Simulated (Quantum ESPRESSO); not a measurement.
# Phonons of SiC

Moissanite 3C (SiC, space group F4̄3m, No. 216), with a = 4.326 Å. The phonons were computed with LDA in Quantum ESPRESSO by linear response on a 4 × 4 × 4 mesh of wavevectors (a plane-wave cutoff of 1225 eV and 12 × 12 × 12 k-points), at the computed lattice constants. Acoustic and optical branches have colours of their own. The density of states is smoothed a little.

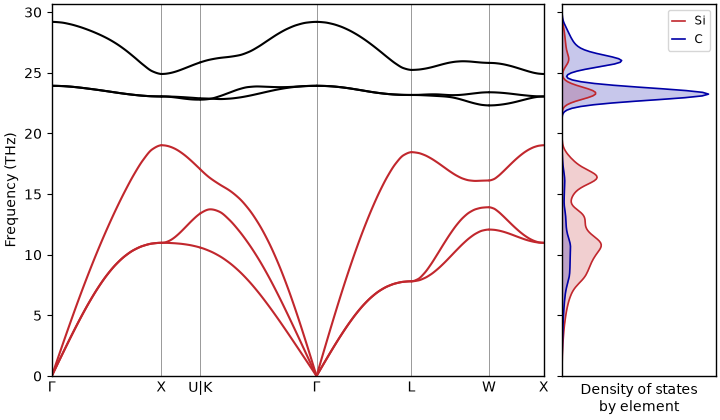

On the lines shown the spectrum ends at 29.20 THz, at Γ. Between 19.03 and 22.31 THz there are no modes; this gap parts the acoustic from the optical branches. Si has most of the kinetic energy under the gap (about 85 %), C over it (about 85 %). The slopes of the acoustic branches next to Γ give speeds of sound towards X of 8.1 km/s for the two transverse waves and 11.4 km/s for the longitudinal one. At 300 K the thermal energy kT corresponds to 6.25 THz; the harmonic heat capacity then reaches 54 % of the classical 3R per mole of atoms.

Wall times in the study that this comes from, which may hold more runs than are used here (LDA, SiC, 2 atoms, k-mesh 12×12×12, cutoff 90 Ry), on shared hosts:

| program | run | q-mesh | hardware | wall time |
| --- | --- | --- | --- | --- |
| Quantum ESPRESSO's pw.x | SCF | – | 4 MPI ranks of Arm Neoverse V1 | 9.4 s |
| Quantum ESPRESSO's ph.x | phonons by linear response | 4×4×4 | 4 MPI ranks of Arm Neoverse V1 | 46 min |
| Quantum ESPRESSO's matdyn.x | phonon dispersion | 4×4×4 | 1 thread of Arm Neoverse V1 | 0.48 s |

Each time is that of one step. Some steps read the files of earlier runs, which need not all be listed here.

[This study's Quantum ESPRESSO runs used version 7.5.]
